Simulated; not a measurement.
## Run report: C2H3BCl2O, molecular dynamics (part 1 of 2)

C2H3BCl2O, computed with RKS r2SCAN-rvv10/def2-SVP.

The geometry comes from this level: PBE0-D4/def2-TZVP.

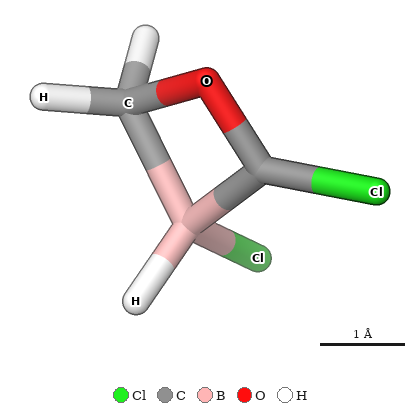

**Figure 1.** The starting structure (stick view, seen at a tilt). Bond lengths as drawn: B–C 1.60 to 1.65 Å, B–Cl 1.82 Å, B–H 1.21 Å, C–Cl 1.68 Å, C–H 1.09 Å and C–O 1.27 to 1.52 Å.

**Input**
```yaml
crystal:
  periodic: [false, false, false]
  atoms:
    - {symbol: Cl, position_ang: [-1.806124, -1.746080, 1.177903]}
    - {symbol: C, position_ang: [-0.656522, -0.776854, 0.432109]}
    - {symbol: Cl, position_ang: [-1.015585, 2.123500, 0.509156]}
    - {symbol: B, position_ang: [0.056927, 0.655182, 0.547134]}
    - {symbol: C, position_ang: [0.689365, 0.064160, -0.852324]}
    - {symbol: O, position_ang: [-0.044091, -1.244150, -0.580237]}
    - {symbol: H, position_ang: [0.830692, 0.620264, 1.474948]}
    - {symbol: H, position_ang: [1.746877, -0.179622, -0.933532]}
    - {symbol: H, position_ang: [0.286962, 0.437299, -1.792157]}
basis:
  gaussian: {orbitals: def2-SVP}
hamiltonian: {xc: {name: r2SCAN}, dispersion: rvv10}
md: {timestep: 1 fs, n_steps: 30, ensemble: nvt_langevin, temperature: 1500, initial_velocities: maxwell_boltzmann, friction: 0.01, seed: 777}
```

Command:
```bash
dft run in.yaml --threads 4 --pin off --events-out ev --progress --plain --max-ram 10444MiB
```

**Output**
```
Functional definition: r2SCAN+rVV10
  name "r2SCAN+rVV10"
  cite "Furness, Kaplan, Ning, Perdew & Sun, J. Phys. Chem. Lett. 11, 8208 (2020) doi:10.1021/acs.jpclett.0c02405"
  cite "Furness, Kaplan, Ning, Perdew & Sun, J. Phys. Chem. Lett. 11, 9248 (2020) doi:10.1021/acs.jpclett.0c03077"
  cite "Vydrov & Van Voorhis, J. Chem. Phys. 133, 244103 (2010) doi:10.1063/1.3521275"
  cite "Sabatini, Gorni & de Gironcoli, Phys. Rev. B 87, 041108(R) (2013) doi:10.1103/PhysRevB.87.041108"
  cite "Ning et al., Phys. Rev. B 106, 075422 (2022) doi:10.1103/PhysRevB.106.075422"
  parent "r2scan"
  parameter k0 = 0.174
  parameter k1 = 0.065
  parameter a1 = 4.9479
  exchange = r2scan_x(k0 = k0, k1 = k1, a1 = a1)
  correlation = r2scan_c + rvv10(11.95, 0.0093)
1177 factors; their error is unknown
mean field evaluation 1: about -29867.1695 eV, gradient 4.4e1 eV
mean field evaluation 2: about -29856.8589 eV, gradient 7.6e1 eV
mean field evaluation 4: about -29872.3504 eV, gradient 1.2e1 eV
mean field evaluation 8: about -29872.5974 eV, gradient 2.0e-1 eV
mean field evaluation 16: about -29872.5343 eV, gradient 3.2e-4 eV
mean field -29872.53433523 eV, -1097.7953884885 hartree, gradient 5.1e-5 eV, S^2 0.000000; 0 other end points of the search recorded, 0 dependent functions left out
the calculation of the forces begins
reference -29872.53434262 eV, -1097.7953887602 hartree; 31, 31 occupied and 76, 76 virtual orbitals, 1177 factors
md step     0: t =     0.00 fs  T =  1333.3 K  F+E_penalty+E_count = -29872.53433523 eV  E_kin = 1.551120 eV  (30 SCF iters)
these checks for a lower state are left out or cut short: starts, cluster_reference, orbital_swaps, neighbouring_geometries, increment
1177 factors; their error is unknown
mean field -29872.42615913 eV, -1097.7914130902 hartree, gradient 1.1e-5 eV, S^2 0.000000; 0 other end points of the search recorded, 0 dependent functions left out
the calculation of the forces begins
reference -29872.42616658 eV, -1097.7914133639 hartree; 31, 31 occupied and 76, 76 virtual orbitals, 1177 factors
md step     1: t =     1.00 fs  T =  1258.3 K  F+E_penalty+E_count = -29872.42615913 eV  E_kin = 1.463821 eV  (32 SCF iters)
[... from here on the SCF iterations and repeated set-up lines of each step are left out, up to the last step ...]
md step     2: t =     2.00 fs  T =  1045.2 K  F+E_penalty+E_count = -29872.13103330 eV  E_kin = 1.215868 eV  (32 SCF iters)
md step     3: t =     3.00 fs  T =   777.7 K  F+E_penalty+E_count = -29871.84516449 eV  E_kin = 0.904757 eV  (33 SCF iters)
md step     4: t =     4.00 fs  T =   632.3 K  F+E_penalty+E_count = -29871.66236085 eV  E_kin = 0.735592 eV  (34 SCF iters)
md step     5: t =     5.00 fs  T =   638.2 K  F+E_penalty+E_count = -29871.60009117 eV  E_kin = 0.742471 eV  (33 SCF iters)
md step     6: t =     6.00 fs  T =   588.4 K  F+E_penalty+E_count = -29871.62425679 eV  E_kin = 0.684514 eV  (35 SCF iters)
md step     7: t =     7.00 fs  T =   556.0 K  F+E_penalty+E_count = -29871.67650892 eV  E_kin = 0.646808 eV  (35 SCF iters)
md step     8: t =     8.00 fs  T =   674.6 K  F+E_penalty+E_count = -29871.70450521 eV  E_kin = 0.784748 eV  (35 SCF iters)
md step     9: t =     9.00 fs  T =   786.2 K  F+E_penalty+E_count = -29871.72025973 eV  E_kin = 0.914636 eV  (33 SCF iters)
md step    10: t =    10.00 fs  T =   746.3 K  F+E_penalty+E_count = -29871.71124005 eV  E_kin = 0.868229 eV  (33 SCF iters)
md step    11: t =    11.00 fs  T =   756.9 K  F+E_penalty+E_count = -29871.67728147 eV  E_kin = 0.880560 eV  (34 SCF iters)
md step    12: t =    12.00 fs  T =   866.4 K  F+E_penalty+E_count = -29871.76318234 eV  E_kin = 1.007881 eV  (33 SCF iters)
md step    13: t =    13.00 fs  T =  1116.9 K  F+E_penalty+E_count = -29872.00144313 eV  E_kin = 1.299291 eV  (33 SCF iters)
md step    14: t =    14.00 fs  T =  1268.1 K  F+E_penalty+E_count = -29872.17450343 eV  E_kin = 1.475280 eV  (33 SCF iters)
md step    15: t =    15.00 fs  T =  1198.2 K  F+E_penalty+E_count = -29872.16586152 eV  E_kin = 1.393856 eV  (33 SCF iters)
md step    16: t =    16.00 fs  T =  1102.5 K  F+E_penalty+E_count = -29872.01939003 eV  E_kin = 1.282530 eV  (33 SCF iters)
md step    17: t =    17.00 fs  T =   869.4 K  F+E_penalty+E_count = -29871.81537650 eV  E_kin = 1.011386 eV  (33 SCF iters)
md step    18: t =    18.00 fs  T =   698.9 K  F+E_penalty+E_count = -29871.66443692 eV  E_kin = 0.813040 eV  (30 SCF iters)
md step    19: t =    19.00 fs  T =   760.0 K  F+E_penalty+E_count = -29871.60449649 eV  E_kin = 0.884163 eV  (33 SCF iters)
md step    20: t =    20.00 fs  T =   844.2 K  F+E_penalty+E_count = -29871.63341547 eV  E_kin = 0.982120 eV  (33 SCF iters)
md step    21: t =    21.00 fs  T =   892.1 K  F+E_penalty+E_count = -29871.69594923 eV  E_kin = 1.037865 eV  (32 SCF iters)
md step    22: t =    22.00 fs  T =   910.7 K  F+E_penalty+E_count = -29871.70138661 eV  E_kin = 1.059413 eV  (32 SCF iters)
md step    23: t =    23.00 fs  T =   909.4 K  F+E_penalty+E_count = -29871.66625126 eV  E_kin = 1.057952 eV  (32 SCF iters)
md step    24: t =    24.00 fs  T =   884.5 K  F+E_penalty+E_count = -29871.63584674 eV  E_kin = 1.028923 eV  (33 SCF iters)
md step    25: t =    25.00 fs  T =   781.2 K  F+E_penalty+E_count = -29871.56700361 eV  E_kin = 0.908818 eV  (34 SCF iters)
md step    26: t =    26.00 fs  T =   761.4 K  F+E_penalty+E_count = -29871.51637299 eV  E_kin = 0.885821 eV  (34 SCF iters)
md step    27: t =    27.00 fs  T =   795.0 K  F+E_penalty+E_count = -29871.55718785 eV  E_kin = 0.924825 eV  (34 SCF iters)
md step    28: t =    28.00 fs  T =   749.2 K  F+E_penalty+E_count = -29871.63333393 eV  E_kin = 0.871601 eV  (34 SCF iters)
md step    29: t =    29.00 fs  T =   751.4 K  F+E_penalty+E_count = -29871.72219773 eV  E_kin = 0.874085 eV  (33 SCF iters)
these checks for a lower state are left out or cut short: starts, cluster_reference, orbital_swaps, neighbouring_geometries, increment
1177 factors; their error is unknown
mean field -29871.83885133 eV, -1097.7698299267 hartree, gradient 1.8e-5 eV, S^2 0.000000; 0 other end points of the search recorded, 0 dependent functions left out
the calculation of the forces begins
reference -29871.83885874 eV, -1097.7698301993 hartree; 31, 31 occupied and 76, 76 virtual orbitals, 1177 factors
1177 factors; their error is unknown
mean field evaluation 256: about -29871.8800 eV, gradient 2.8e0 eV
mean field -29871.83885133 eV, -1097.7698299267 hartree, gradient 1.9e-5 eV, S^2 0.000000; 1 other end points of the search recorded, 0 dependent functions left out
the calculation of the forces begins
reference -29871.83885874 eV, -1097.7698301993 hartree; 31, 31 occupied and 76, 76 virtual orbitals, 1177 factors
md step    30: t =    30.00 fs  T =   835.3 K  F+E_penalty+E_count = -29871.83885133 eV  E_kin = 0.971796 eV  (33 SCF iters)
```

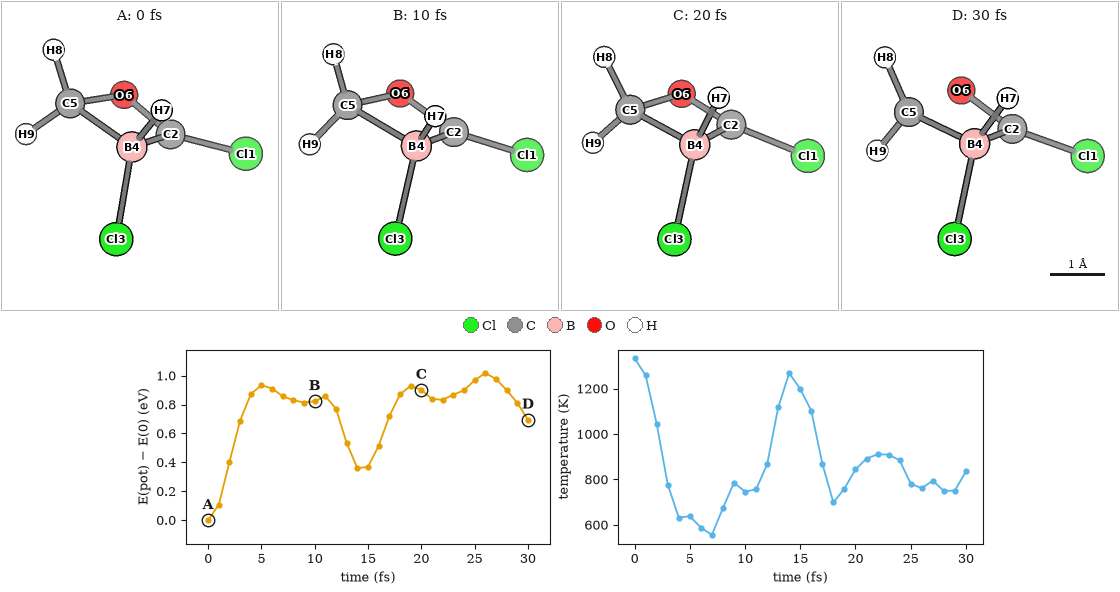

**Figure 2.** Frames of the molecular dynamics (ball-and-stick, seen at a tilt) above the curves, on which the letters mark them. The trajectory kept here has 31 frames over 30 fs. The temperature starts at 1333 K, ranges from 556 to 1333 K and averages 859 K over the second half. The potential energy ends 0.695 eV above its first value. After an unweighted best fit of the last frame on the first, the root-mean-square displacement is 0.15 Å.

```
Total energy: -29871.83885874 eV, -1097.7698301993 hartree
Atom 0 at    -1.798887    -1.783430     1.173844 Å, force     1.097321     0.643449    -0.485628 eV/Å
Atom 1 at    -0.546571    -0.769445     0.461924 Å, force    -0.371614    -1.658050    -2.740814 eV/Å
Atom 2 at    -0.997025     2.147887     0.741060 Å, force     0.381995    -0.440865     0.647751 eV/Å
Atom 3 at     0.144908     0.675193     0.672570 Å, force    -0.150364    -0.573664     0.354847 eV/Å
Atom 4 at     0.486255     0.360414    -0.876895 Å, force     2.582113    -2.381849    -0.093546 eV/Å
Atom 5 at    -0.067429    -1.158169    -0.759481 Å, force    -1.136240     2.031363     4.073598 eV/Å
Atom 6 at     1.071631     0.387171     1.525930 Å, force    -0.762026     0.820123    -0.780124 eV/Å
Atom 7 at     1.570324     0.169854    -1.195203 Å, force    -1.405990     0.697332    -0.027299 eV/Å
Atom 8 at    -0.221940     0.714555    -1.590329 Å, force    -0.235197     0.862160    -0.948786 eV/Å
Dipole moment:     0.128409    -0.407031    -0.272045 e Å
```

**Trajectory as extended XYZ (Å, eV, eV/Å), 22 of the 31 frames kept, from step=0 to step=30**
```
9
Properties=species:S:1:pos:R:3:forces:R:3 step=0 time_fs=0.0 energy=-29872.53434 temperature=1333.3
Cl   -1.8061   -1.7461    1.1779   -0.3047  -0.2535   0.1819
C    -0.6565   -0.7769    0.4321   -0.0282   0.3862   0.3340
Cl   -1.0156    2.1235    0.5092   -0.1388   0.2130  -0.0036
B     0.0569    0.6552    0.5471   -0.1386   0.0231  -0.0749
C     0.6894    0.0642   -0.8523   -0.0369   0.0803   0.1708
O    -0.0441   -1.2442   -0.5802    0.2312  -0.4224  -0.5064
H     0.8307    0.6203    1.4749    0.2128  -0.0262   0.2457
H     1.7469   -0.1796   -0.9335    0.3385  -0.1032  -0.0522
H     0.2870    0.4373   -1.7922   -0.1352   0.1026  -0.2952
9
Properties=species:S:1:pos:R:3:forces:R:3 step=1 time_fs=1.0 energy=-29872.42616 temperature=1258.3
Cl   -1.8075   -1.7489    1.1772   -0.1535  -0.0788   0.1367
C    -0.6534   -0.7660    0.4500    0.4110  -0.7616  -1.0139
Cl   -1.0133    2.1218    0.5129   -0.1821   0.1918   0.0209
B     0.0472    0.6446    0.5512    0.8933   0.4514   0.7237
C     0.6872    0.0661   -0.8622   -1.6728   0.9928  -0.8080
O    -0.0398   -1.2451   -0.5995   -0.4769   0.2955   0.7653
H     0.8635    0.6383    1.5354   -0.5856  -0.1300  -0.7870
H     1.7285   -0.1612   -0.9194    1.0872  -0.2480  -0.2769
H     0.2461    0.5064   -1.8299    0.6794  -0.7132   1.2393
9
Properties=species:S:1:pos:R:3:forces:R:3 step=3 time_fs=3.0 energy=-29871.84516 temperature=777.7
Cl   -1.8132   -1.7561    1.1756    0.1031   0.2248   0.0536
C    -0.6505   -0.7482    0.4814    0.7438  -2.5952  -2.7521
Cl   -1.0107    2.1189    0.5198   -0.1906   0.0898   0.1135
B     0.0330    0.6228    0.5633    2.0148   1.5072   1.1980
C     0.6750    0.0735   -0.8842   -2.1613   1.6060  -0.8618
O    -0.0320   -1.2456   -0.6346   -1.2921   1.2045   2.3866
H     0.9255    0.6663    1.6228   -1.3623  -0.3492  -1.7461
H     1.7344   -0.1227   -0.8888    0.6905  -0.1296  -0.5777
H     0.1742    0.6149   -1.8562    1.4541  -1.5582   2.1858
9
Properties=species:S:1:pos:R:3:forces:R:3 step=4 time_fs=4.0 energy=-29871.66236 temperature=632.3
Cl   -1.8173   -1.7598    1.1736    0.2098   0.3317   0.0070
C    -0.6484   -0.7445    0.4919    0.7209  -3.1815  -3.2115
Cl   -1.0109    2.1172    0.5236   -0.1994   0.0318   0.1493
B     0.0284    0.6121    0.5714    2.2978   2.0136   1.1384
C     0.6682    0.0789   -0.8951   -1.4103   1.5209  -0.3287
O    -0.0283   -1.2440   -0.6493   -1.5045   1.3984   2.7693
H     0.9398    0.6856    1.6381   -1.4668  -0.4590  -1.8510
H     1.7530   -0.1085   -0.8761   -0.1382   0.0352  -0.6858
H     0.1579    0.6554   -1.8365    1.4906  -1.6911   2.0131
9
Properties=species:S:1:pos:R:3:forces:R:3 step=6 time_fs=6.0 energy=-29871.62426 temperature=588.4
Cl   -1.8248   -1.7655    1.1679    0.3678   0.4211  -0.0894
C    -0.6381   -0.7499    0.5027    0.6067  -3.4996  -3.6673
Cl   -1.0105    2.1127    0.5314   -0.3048   0.0016   0.1779
B     0.0245    0.5990    0.5886    2.5354   2.5176   0.8527
C     0.6550    0.0933   -0.9144    0.5204   0.6527   1.7388
O    -0.0235   -1.2336   -0.6734   -1.7111   1.3974   3.0721
H     0.9354    0.7364    1.6164   -1.3553  -0.6568  -1.6748
H     1.7858   -0.0831   -0.8705   -1.4455   0.2638  -0.8194
H     0.1578    0.7004   -1.7331    0.7865  -1.0977   0.4093
9
Properties=species:S:1:pos:R:3:forces:R:3 step=7 time_fs=7.0 energy=-29871.67651 temperature=556.0
Cl   -1.8265   -1.7676    1.1659    0.4017   0.4069  -0.1362
C    -0.6327   -0.7569    0.5027    0.6469  -3.2521  -3.7433
Cl   -1.0107    2.1110    0.5364   -0.3598   0.0079   0.1835
B     0.0271    0.5981    0.5975    2.3292   2.3753   0.5047
C     0.6496    0.1013   -0.9227    1.4283  -0.2982   3.2639
O    -0.0226   -1.2273   -0.6828   -1.7605   1.3329   3.1008
H     0.9213    0.7501    1.5775   -1.0894  -0.6644  -1.3265
H     1.7839   -0.0693   -0.8731   -1.5422   0.2730  -0.8455
H     0.1699    0.7056   -1.6745   -0.0541  -0.1813  -1.0014
```

Run time: the run behind this (9 atoms in its input) took 2 min (wall time) on 4 threads of Arm Neoverse V1. The host was shared, so the time is rough. The program was a development build.
